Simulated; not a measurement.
**AlGaO (triplet): r2SCAN0, wB97M-V, B2PLYP, RPA-PBE over vertical spin and charge gaps and displaced geometries, cc-pVDZ**

Aim: run AlGaO (triplet) with these functionals over vertical spin and charge gaps and displaced geometries, and hold them against the top wave-function level at the same points.

The runs use an electronic-structure code, Gaussian basis; cc-pVDZ, all electrons in the functionals, frozen cores in the correlation of double hybrids and RPA.

To be run: r2SCAN0, wB97M-V, B2PLYP, RPA-PBE, at charge 0, triplet; charge 0, singlet; charge 0, quintet; charge 1, doublet; charge 1, quartet; displaced geometry v1; displaced geometry v2 (not every functional at every point).

35 further runs of the same task are left out: 12 for a known fault of the program, 13 that didn't finish, 10 set aside as unsound or not needed.

## (1) The geometry

The geometry is a PBE0/def2-TZVP stationary point (not a proven minimum). No spin-orbit coupling is included. The filled d shell of Ga may be among the frozen orbitals whatever the setting's name suggests; the logs give the count.

3 atoms, charge 0, spin multiplicity 3.

Atoms are counted from 1 here; the program's logs count them from 0.

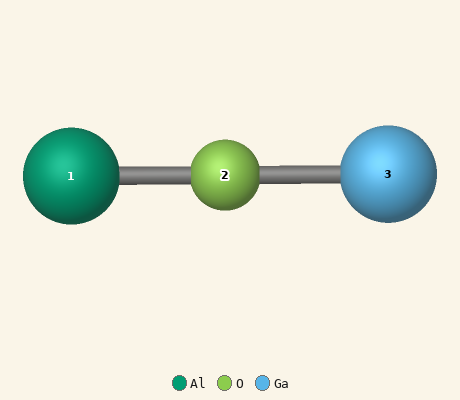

The structure; aluminium teal, oxygen green, gallium blue; atoms are numbered from 1 in the order of the file.

No dispersion term is added; wB97M-V holds VV10 nonlocal correlation.

The geometry shown and the zero of energy belong to the point charge 0, triplet. The yardstick, UCCSDT(Q), and other wave-function levels (R restricted, U unrestricted, valence and pair active spaces) come from earlier runs.

## (2) r2SCAN0, charge 0, triplet

in.yaml

```yaml
crystal:
  periodic: [false, false, false]
  atoms:
    - {symbol: Al, position_ang: [0.000000, 0.000000, 1.730700]}
    - {symbol: O, position_ang: [0.000000, 0.000000, 0.035000]}
    - {symbol: Ga, position_ang: [0.000000, 0.000000, -1.765700]}
basis:
  gaussian: {orbitals: cc-pVDZ}
magnetization: {spin_polarized: true, initial_magnetization: 2}
hamiltonian: {xc: {name: r2SCAN0}}
```

Run with:

```
dft run in.yaml --threads 1 --pin off --events-out ev --progress --plain --max-ram 2393MiB
```

Standard output:

```text
Functional definition: r2SCAN0
  name "r2SCAN0"
  cite "Bursch, Neugebauer, Ehlert & Grimme, J. Chem. Phys. 156, 134105 (2022) doi:10.1063/5.0086040"
  cite "Furness, Kaplan, Ning, Perdew & Sun, J. Phys. Chem. Lett. 11, 8208 (2020) doi:10.1021/acs.jpclett.0c02405"
  cite "Furness, Kaplan, Ning, Perdew & Sun, J. Phys. Chem. Lett. 11, 9248 (2020) doi:10.1021/acs.jpclett.0c03077"
  parent r2scan
  parameter a = 0.25
  parameter k0 = 0.174
  parameter k1 = 0.065
  parameter a1 = 4.9479
  exchange = (1 - a)*r2scan_x(k0 = k0, k1 = k1, a1 = a1) + a*exact_x
  correlation = r2scan_c
633 factors; integrals over basis functions are off by at most 5.7e-4 eV
mean field evaluation 1: about -61008.1345 eV, gradient 4.1e1 eV
mean field evaluation 2: about -60908.4472 eV, gradient 1.3e2 eV
mean field evaluation 4: about -61016.0007 eV, gradient 5.6e0 eV
mean field evaluation 8: about -61016.3473 eV, gradient 7.2e-1 eV
mean field evaluation 16: about -61016.8994 eV, gradient 2.4e-1 eV
mean field evaluation 32: about -61016.9007 eV, gradient 1.9e-5 eV
mean field -61016.90068559 eV, -2242.3297414548 hartree, gradient 1.9e-5 eV, S^2 2.002441; 1 other end points of the search recorded, 0 dependent functions left out
reference -61016.90069695 eV, -2242.3297418721 hartree; 27, 25 occupied and 32, 34 virtual orbitals, 633 factors
Total energy: -61016.90069695 eV, -2242.3297418721 hartree
```

Run time: 13 s. Hardware: 1 thread of Arm Neoverse V2, shared host.

From the report: ⟨S²⟩ of the determinant 2.002 (pure triplet: 2.00).

## (3) r2SCAN0, charge 1, doublet

in.yaml: that of step 2 with these lines changed.

```diff
@@ -8,3 +8,4 @@
   gaussian: {orbitals: cc-pVDZ}
-magnetization: {spin_polarized: true, initial_magnetization: 2}
+total_charge: 1
+magnetization: {spin_polarized: true, initial_magnetization: 1}
 hamiltonian: {xc: {name: r2SCAN0}}
```

Launched as before.

Standard output (excerpt; [...] marks lines left out):

```text
Functional definition: r2SCAN0
  name "r2SCAN0"
  cite "Bursch, Neugebauer, Ehlert & Grimme, J. Chem. Phys. 156, 134105 (2022) doi:10.1063/5.0086040"
  cite "Furness, Kaplan, Ning, Perdew & Sun, J. Phys. Chem. Lett. 11, 8208 (2020) doi:10.1021/acs.jpclett.0c02405"
  cite "Furness, Kaplan, Ning, Perdew & Sun, J. Phys. Chem. Lett. 11, 9248 (2020) doi:10.1021/acs.jpclett.0c03077"
  parent r2scan
[...]
633 factors; integrals over basis functions are off by at most 5.7e-4 eV
[...]
mean field -61011.69055390 eV, -2242.1382726467 hartree, gradient 3.2e-5 eV, S^2 0.761370; 0 other end points of the search recorded, 0 dependent functions left out
reference -61011.69056604 eV, -2242.1382730927 hartree; 26, 25 occupied and 33, 34 virtual orbitals, 633 factors
Total energy: -61011.69056604 eV, -2242.1382730927 hartree
```

Wall time 7.5 s (1 thread of Arm Neoverse V2, shared host).

From the report: ⟨S²⟩ of the determinant 0.761 (pure doublet: 0.75).

From charge 0, triplet: +120.1 kcal/mol.

## (4) r2SCAN0, charge 1, quartet

in.yaml: that of step 3 with these lines changed.

```diff
@@ -9,3 +9,3 @@
 total_charge: 1
-magnetization: {spin_polarized: true, initial_magnetization: 1}
+magnetization: {spin_polarized: true, initial_magnetization: 3}
 hamiltonian: {xc: {name: r2SCAN0}}
```

Launched as before.

Standard output (excerpt; [...] marks lines left out):

```text
Functional definition: r2SCAN0
  name "r2SCAN0"
  cite "Bursch, Neugebauer, Ehlert & Grimme, J. Chem. Phys. 156, 134105 (2022) doi:10.1063/5.0086040"
  cite "Furness, Kaplan, Ning, Perdew & Sun, J. Phys. Chem. Lett. 11, 8208 (2020) doi:10.1021/acs.jpclett.0c02405"
  cite "Furness, Kaplan, Ning, Perdew & Sun, J. Phys. Chem. Lett. 11, 9248 (2020) doi:10.1021/acs.jpclett.0c03077"
  parent r2scan
[...]
633 factors; integrals over basis functions are off by at most 5.7e-4 eV
[...]
mean field -61007.96735733 eV, -2242.0014476964 hartree, gradient 2.9e-6 eV, S^2 3.763152; 2 other end points of the search recorded, 0 dependent functions left out
reference -61007.96737140 eV, -2242.0014482134 hartree; 27, 24 occupied and 32, 35 virtual orbitals, 633 factors
Total energy: -61007.96737140 eV, -2242.0014482134 hartree
```

Run time: 12 s. Hardware: 1 thread of Arm Neoverse V2, shared host.

From the report: ⟨S²⟩ of the determinant 3.763 (pure quartet: 3.75).

From charge 0, triplet: +206.0 kcal/mol.

## (5) r2SCAN0, displaced geometry v1

in.yaml

```yaml
crystal:
  periodic: [false, false, false]
  atoms:
    - {symbol: Al, position_ang: [-0.015433, -0.009008, 1.752340]}
    - {symbol: O, position_ang: [-0.016266, -0.025151, 0.045487]}
    - {symbol: Ga, position_ang: [0.031698, 0.034159, -1.797827]}
basis:
  gaussian: {orbitals: cc-pVDZ}
magnetization: {spin_polarized: true, initial_magnetization: 2}
hamiltonian: {xc: {name: r2SCAN0}}
```

Launched as before.

Standard output (excerpt; [...] marks lines left out):

```text
Functional definition: r2SCAN0
  name "r2SCAN0"
  cite "Bursch, Neugebauer, Ehlert & Grimme, J. Chem. Phys. 156, 134105 (2022) doi:10.1063/5.0086040"
  cite "Furness, Kaplan, Ning, Perdew & Sun, J. Phys. Chem. Lett. 11, 8208 (2020) doi:10.1021/acs.jpclett.0c02405"
  cite "Furness, Kaplan, Ning, Perdew & Sun, J. Phys. Chem. Lett. 11, 9248 (2020) doi:10.1021/acs.jpclett.0c03077"
  parent r2scan
[...]
633 factors; integrals over basis functions are off by at most 6.0e-4 eV
[...]
mean field -61016.89063339 eV, -2242.3293720433 hartree, gradient 2.8e-6 eV, S^2 2.002568; 6 other end points of the search recorded, 0 dependent functions left out
reference -61016.89064481 eV, -2242.3293724628 hartree; 27, 25 occupied and 32, 34 virtual orbitals, 633 factors
Total energy: -61016.89064481 eV, -2242.3293724628 hartree
```

Run time: 1.7 min. Hardware: 1 thread of Arm Neoverse V2, shared host.

From the report: ⟨S²⟩ of the determinant 2.003 (pure triplet: 2.00).

From charge 0, triplet: +0.2 kcal/mol.

## (6) wB97M-V, charge 0, triplet

in.yaml

```yaml
crystal:
  periodic: [false, false, false]
  atoms:
    - {symbol: Al, position_ang: [0.000000, 0.000000, 1.730700]}
    - {symbol: O, position_ang: [0.000000, 0.000000, 0.035000]}
    - {symbol: Ga, position_ang: [0.000000, 0.000000, -1.765700]}
basis:
  gaussian: {orbitals: cc-pVDZ}
magnetization: {spin_polarized: true, initial_magnetization: 2}
hamiltonian: {xc: {name: wB97M-V}}
output: {forces: true, orbitals: {seedname: orbitals}}
```

Same command.

Standard output (excerpt; [...] marks lines left out):

```text
Functional definition: wB97M-V
  name "wB97M-V"
  cite "Mardirossian & Head-Gordon, J. Chem. Phys. 144, 214110 (2016) doi:10.1063/1.4952647"
  cite "Becke, J. Chem. Phys. 107, 8554 (1997) doi:10.1063/1.475007"
  cite "Vydrov & Van Voorhis, J. Chem. Phys. 133, 244103 (2010) doi:10.1063/1.3521275"
  # Of w^i u^j: cxij and so on, Table III.
[...]
  gx(w, u) = 1 - cx + cx01*u + cx10*w
  gss(w, u) = css00 + css04*u^4 + css10*w + css20*w^2 + css43*w^4*u^3
  gos(w, u) = cos00 + cos10*w + (cos20 + cos21*u)*w^2 + (cos60 + cos61*u)*w^6
[...]
      + integral(e_c_pw_mod_opposite_spin*gos(b97_w_opposite, b97_u_opposite)) + vv10(b, c)
633 factors; integrals over basis functions are off by at most 5.7e-4 eV
170 factors; integrals over basis functions are off by at most 1.6e-5 eV
[...]
mean field -61016.04721001 eV, -2242.2983768055 hartree, gradient 2.7e-5 eV, S^2 2.004910; 0 other end points of the search recorded, 0 dependent functions left out
[...]
reference -61016.04724361 eV, -2242.2983780405 hartree; 27, 25 occupied and 32, 34 virtual orbitals, 633 factors
Total energy: -61016.04724361 eV, -2242.2983780405 hartree
Atom 0 at     0.000000     0.000000     1.730700 Å, force     0.000000     0.000000     0.889402 eV/Å
Atom 1 at     0.000000     0.000000     0.035000 Å, force    -0.000000    -0.000000    -0.456005 eV/Å
Atom 2 at     0.000000     0.000000    -1.765700 Å, force    -0.000000    -0.000000    -0.433397 eV/Å
Dipole moment:     0.000000    -0.000000     0.109568 e Å
```

It took 19 s on 1 thread of Arm Neoverse V2, shared host; peak memory 0.27 GiB.

From the report: ⟨S²⟩ of the determinant 2.005 (pure triplet: 2.00).

## (7) wB97M-V, charge 0, singlet

in.yaml: that of step 6 with these lines changed.

```diff
@@ -8,3 +8,2 @@
   gaussian: {orbitals: cc-pVDZ}
-magnetization: {spin_polarized: true, initial_magnetization: 2}
 hamiltonian: {xc: {name: wB97M-V}}
```

Same command.

Standard output (excerpt; [...] marks lines left out):

```text
Functional definition: wB97M-V
  name "wB97M-V"
  cite "Mardirossian & Head-Gordon, J. Chem. Phys. 144, 214110 (2016) doi:10.1063/1.4952647"
  cite "Becke, J. Chem. Phys. 107, 8554 (1997) doi:10.1063/1.475007"
  cite "Vydrov & Van Voorhis, J. Chem. Phys. 133, 244103 (2010) doi:10.1063/1.3521275"
  # Of w^i u^j: cxij and so on, Table III.
[...]
  gx(w, u) = 1 - cx + cx01*u + cx10*w
  gss(w, u) = css00 + css04*u^4 + css10*w + css20*w^2 + css43*w^4*u^3
  gos(w, u) = cos00 + cos10*w + (cos20 + cos21*u)*w^2 + (cos60 + cos61*u)*w^6
[...]
      + integral(e_c_pw_mod_opposite_spin*gos(b97_w_opposite, b97_u_opposite)) + vv10(b, c)
633 factors; integrals over basis functions are off by at most 5.7e-4 eV
170 factors; integrals over basis functions are off by at most 1.6e-5 eV
[...]
mean field -61019.78303032 eV, -2242.4356656696 hartree, gradient 2.9e-5 eV, S^2 0.000000; 0 other end points of the search recorded, 0 dependent functions left out
[...]
reference -61019.78306679 eV, -2242.4356670100 hartree; 26, 26 occupied and 33, 33 virtual orbitals, 633 factors
Total energy: -61019.78306679 eV, -2242.4356670100 hartree
Atom 0 at     0.000000     0.000000     1.730700 Å, force     0.000000     0.000000     1.185546 eV/Å
Atom 1 at     0.000000     0.000000     0.035000 Å, force    -0.000000    -0.000000    -0.634087 eV/Å
Atom 2 at     0.000000     0.000000    -1.765700 Å, force     0.000000     0.000000    -0.551459 eV/Å
Dipole moment:     0.000000    -0.000000    -0.144093 e Å
```

It took 9 s on 1 thread of Arm Neoverse V2, shared host.

From charge 0, triplet: -86.2 kcal/mol.

## (8) wB97M-V, charge 0, quintet

in.yaml: that of step 7 with these lines changed.

```diff
@@ -8,3 +8,4 @@
   gaussian: {orbitals: cc-pVDZ}
+magnetization: {spin_polarized: true, initial_magnetization: 4}
 hamiltonian: {xc: {name: wB97M-V}}
-output: {forces: true, orbitals: {seedname: orbitals}}
+output: {orbitals: {seedname: orbitals}}
```

The command is unchanged.

Standard output (excerpt; [...] marks lines left out):

```text
Functional definition: wB97M-V
  name "wB97M-V"
  cite "Mardirossian & Head-Gordon, J. Chem. Phys. 144, 214110 (2016) doi:10.1063/1.4952647"
  cite "Becke, J. Chem. Phys. 107, 8554 (1997) doi:10.1063/1.475007"
  cite "Vydrov & Van Voorhis, J. Chem. Phys. 133, 244103 (2010) doi:10.1063/1.3521275"
  # Of w^i u^j: cxij and so on, Table III.
[...]
  gx(w, u) = 1 - cx + cx01*u + cx10*w
  gss(w, u) = css00 + css04*u^4 + css10*w + css20*w^2 + css43*w^4*u^3
  gos(w, u) = cos00 + cos10*w + (cos20 + cos21*u)*w^2 + (cos60 + cos61*u)*w^6
[...]
      + integral(e_c_pw_mod_opposite_spin*gos(b97_w_opposite, b97_u_opposite)) + vv10(b, c)
633 factors; integrals over basis functions are off by at most 5.7e-4 eV
170 factors; integrals over basis functions are off by at most 1.6e-5 eV
[...]
mean field -61012.22218908 eV, -2242.1578098790 hartree, gradient 1.7e-5 eV, S^2 6.003638; 3 other end points of the search recorded, 0 dependent functions left out
reference -61012.22221986 eV, -2242.1578110104 hartree; 28, 24 occupied and 31, 35 virtual orbitals, 633 factors
Total energy: -61012.22221986 eV, -2242.1578110104 hartree
```

Wall time 24 s (1 thread of Arm Neoverse V2, shared host); peak memory 0.28 GiB.

From the report: ⟨S²⟩ of the determinant 6.004 (pure quintet: 6.00).

From charge 0, triplet: +88.2 kcal/mol.

## (9) wB97M-V, charge 1, doublet

in.yaml: that of step 8 with these lines changed.

```diff
@@ -8,3 +8,4 @@
   gaussian: {orbitals: cc-pVDZ}
-magnetization: {spin_polarized: true, initial_magnetization: 4}
+total_charge: 1
+magnetization: {spin_polarized: true, initial_magnetization: 1}
 hamiltonian: {xc: {name: wB97M-V}}
```

Launched as before.

Standard output (excerpt; [...] marks lines left out):

```text
Functional definition: wB97M-V
  name "wB97M-V"
  cite "Mardirossian & Head-Gordon, J. Chem. Phys. 144, 214110 (2016) doi:10.1063/1.4952647"
  cite "Becke, J. Chem. Phys. 107, 8554 (1997) doi:10.1063/1.475007"
  cite "Vydrov & Van Voorhis, J. Chem. Phys. 133, 244103 (2010) doi:10.1063/1.3521275"
  # Of w^i u^j: cxij and so on, Table III.
[...]
  gx(w, u) = 1 - cx + cx01*u + cx10*w
  gss(w, u) = css00 + css04*u^4 + css10*w + css20*w^2 + css43*w^4*u^3
  gos(w, u) = cos00 + cos10*w + (cos20 + cos21*u)*w^2 + (cos60 + cos61*u)*w^6
[...]
      + integral(e_c_pw_mod_opposite_spin*gos(b97_w_opposite, b97_u_opposite)) + vv10(b, c)
633 factors; integrals over basis functions are off by at most 5.7e-4 eV
170 factors; integrals over basis functions are off by at most 1.6e-5 eV
[...]
mean field -61011.52678178 eV, -2242.1322541322 hartree, gradient 4.0e-5 eV, S^2 0.758834; 0 other end points of the search recorded, 0 dependent functions left out
reference -61011.52682183 eV, -2242.1322556040 hartree; 26, 25 occupied and 33, 34 virtual orbitals, 633 factors
Total energy: -61011.52682183 eV, -2242.1322556040 hartree
```

Wall time 16 s (1 thread of Arm Neoverse V2, shared host); peak memory 0.27 GiB.

From the report: ⟨S²⟩ of the determinant 0.759 (pure doublet: 0.75).

From charge 0, triplet: +104.2 kcal/mol.

## (10) wB97M-V, charge 1, quartet

in.yaml: that of step 9 with these lines changed.

```diff
@@ -9,4 +9,4 @@
 total_charge: 1
-magnetization: {spin_polarized: true, initial_magnetization: 1}
+magnetization: {spin_polarized: true, initial_magnetization: 3}
 hamiltonian: {xc: {name: wB97M-V}}
-output: {orbitals: {seedname: orbitals}}
+output: {forces: true, orbitals: {seedname: orbitals}}
```

Launched as before.

Standard output (excerpt; [...] marks lines left out):

```text
Functional definition: wB97M-V
  name "wB97M-V"
  cite "Mardirossian & Head-Gordon, J. Chem. Phys. 144, 214110 (2016) doi:10.1063/1.4952647"
  cite "Becke, J. Chem. Phys. 107, 8554 (1997) doi:10.1063/1.475007"
  cite "Vydrov & Van Voorhis, J. Chem. Phys. 133, 244103 (2010) doi:10.1063/1.3521275"
  # Of w^i u^j: cxij and so on, Table III.
[...]
  gx(w, u) = 1 - cx + cx01*u + cx10*w
  gss(w, u) = css00 + css04*u^4 + css10*w + css20*w^2 + css43*w^4*u^3
  gos(w, u) = cos00 + cos10*w + (cos20 + cos21*u)*w^2 + (cos60 + cos61*u)*w^6
[...]
      + integral(e_c_pw_mod_opposite_spin*gos(b97_w_opposite, b97_u_opposite)) + vv10(b, c)
633 factors; integrals over basis functions are off by at most 5.7e-4 eV
170 factors; integrals over basis functions are off by at most 1.6e-5 eV
[...]
mean field -61007.14300825 eV, -2241.9711534266 hartree, gradient 2.1e-5 eV, S^2 3.756773; 3 other end points of the search recorded, 0 dependent functions left out
[...]
reference -61007.14304402 eV, -2241.9711547409 hartree; 27, 24 occupied and 32, 35 virtual orbitals, 633 factors
Total energy: -61007.14304402 eV, -2241.9711547409 hartree
Atom 0 at     0.000000     0.000000     1.730700 Å, force     0.000000     0.000000    -0.753037 eV/Å
Atom 1 at     0.000000     0.000000     0.035000 Å, force    -0.000000    -0.000000     0.962346 eV/Å
Atom 2 at     0.000000     0.000000    -1.765700 Å, force    -0.000000    -0.000000    -0.209309 eV/Å
Dipole moment:     0.000000    -0.000000     1.322227 e Å
```

Wall time 22 s (1 thread of Arm Neoverse V2, shared host); peak memory 0.26 GiB.

From the report: ⟨S²⟩ of the determinant 3.757 (pure quartet: 3.75).

From charge 0, triplet: +205.3 kcal/mol.

## (11) B2PLYP, charge 0, triplet

in.yaml

```yaml
crystal:
  periodic: [false, false, false]
  atoms:
    - {symbol: Al, position_ang: [0.000000, 0.000000, 1.730700]}
    - {symbol: O, position_ang: [0.000000, 0.000000, 0.035000]}
    - {symbol: Ga, position_ang: [0.000000, 0.000000, -1.765700]}
basis:
  gaussian: {orbitals: cc-pVDZ}
magnetization: {spin_polarized: true, initial_magnetization: 2}
hamiltonian: {xc: {name: B2PLYP}}
correlation: {electrons: outside_noble_gas}
```

The command is unchanged.

Standard output (excerpt; [...] marks lines left out):

```text
Functional definition: B2PLYP
  name "B2PLYP"
  cite "Grimme, J. Chem. Phys. 124, 034108 (2006) doi:10.1063/1.2148954"
  cite "Becke, Phys. Rev. A 38, 3098 (1988) doi:10.1103/PhysRevA.38.3098"
  cite "Lee, Yang & Parr, Phys. Rev. B 37, 785 (1988) doi:10.1103/PhysRevB.37.785"
[...]
633 factors; integrals over basis functions are off by at most 5.7e-4 eV
[...]
mean field -61001.61337390 eV, -2241.7679431122 hartree, gradient 5.2e-6 eV, S^2 2.002279; 0 other end points of the search recorded, 0 dependent functions left out
20 core orbitals not correlated, not the lowest: weight in the atoms' cores, before any rotation towards them, 0.783 or more for the frozen orbitals, at most 0.211 for the correlated occupied ones
reference -61001.61349550 eV, -2241.7679475810 hartree; 7, 5 occupied and 32, 34 virtual orbitals, 633 factors
second order -8.89841486 eV of doubles, -0.00000000 eV of singles
Total energy: -61004.01606751 eV, -2241.8562404739 hartree
```

Run time: 7.5 s. Hardware: 1 thread of Arm Neoverse V2, shared host.

From the report: ⟨S²⟩ of the determinant 2.002 (pure triplet: 2.00).

## (12) B2PLYP, charge 0, singlet

in.yaml: that of step 11 with these lines changed.

```diff
@@ -8,3 +8,2 @@
   gaussian: {orbitals: cc-pVDZ}
-magnetization: {spin_polarized: true, initial_magnetization: 2}
 hamiltonian: {xc: {name: B2PLYP}}
```

Launched as before.

Standard output (excerpt; [...] marks lines left out):

```text
Functional definition: B2PLYP
  name "B2PLYP"
  cite "Grimme, J. Chem. Phys. 124, 034108 (2006) doi:10.1063/1.2148954"
  cite "Becke, Phys. Rev. A 38, 3098 (1988) doi:10.1103/PhysRevA.38.3098"
  cite "Lee, Yang & Parr, Phys. Rev. B 37, 785 (1988) doi:10.1103/PhysRevB.37.785"
[...]
633 factors; integrals over basis functions are off by at most 5.7e-4 eV
[...]
mean field -61004.56258197 eV, -2241.8763245098 hartree, gradient 2.2e-6 eV, S^2 0.000000; 0 other end points of the search recorded, 0 dependent functions left out
20 core orbitals not correlated, not the lowest: weight in the atoms' cores, before any rotation towards them, 0.805 or more for the frozen orbitals, at most 0.189 for the correlated occupied ones
reference -61004.56270605 eV, -2241.8763290694 hartree; 6, 6 occupied and 33, 33 virtual orbitals, 633 factors
second order -9.58547275 eV of doubles, -0.00000000 eV of singles
Total energy: -61007.15078369 eV, -2241.9714391685 hartree
```

It took 2.6 s on 1 thread of Arm Neoverse V2, shared host.

From charge 0, triplet: -72.3 kcal/mol.

## (13) B2PLYP, charge 0, quintet

in.yaml: that of step 12 with these lines changed.

```diff
@@ -8,2 +8,3 @@
   gaussian: {orbitals: cc-pVDZ}
+magnetization: {spin_polarized: true, initial_magnetization: 4}
 hamiltonian: {xc: {name: B2PLYP}}
```

The command is unchanged.

Standard output (excerpt; [...] marks lines left out):

```text
Functional definition: B2PLYP
  name "B2PLYP"
  cite "Grimme, J. Chem. Phys. 124, 034108 (2006) doi:10.1063/1.2148954"
  cite "Becke, Phys. Rev. A 38, 3098 (1988) doi:10.1103/PhysRevA.38.3098"
  cite "Lee, Yang & Parr, Phys. Rev. B 37, 785 (1988) doi:10.1103/PhysRevB.37.785"
[...]
633 factors; integrals over basis functions are off by at most 5.7e-4 eV
[...]
mean field -60997.91783852 eV, -2241.6321346917 hartree, gradient 6.2e-6 eV, S^2 6.004305; 2 other end points of the search recorded, 0 dependent functions left out
20 core orbitals not correlated, not the lowest: weight in the atoms' cores, before any rotation towards them, 0.648 or more for the frozen orbitals, at most 0.366 for the correlated occupied ones
reference -60997.91795558 eV, -2241.6321389939 hartree; 8, 4 occupied and 31, 35 virtual orbitals, 633 factors
second order -8.21628341 eV of doubles, -0.00000000 eV of singles
Total energy: -61000.13635210 eV, -2241.7136635624 hartree
```

Wall time 10 s (1 thread of Arm Neoverse V2, shared host).

From the report: ⟨S²⟩ of the determinant 6.004 (pure quintet: 6.00).

From charge 0, triplet: +89.5 kcal/mol.

(Continued in part 2 of 2.)
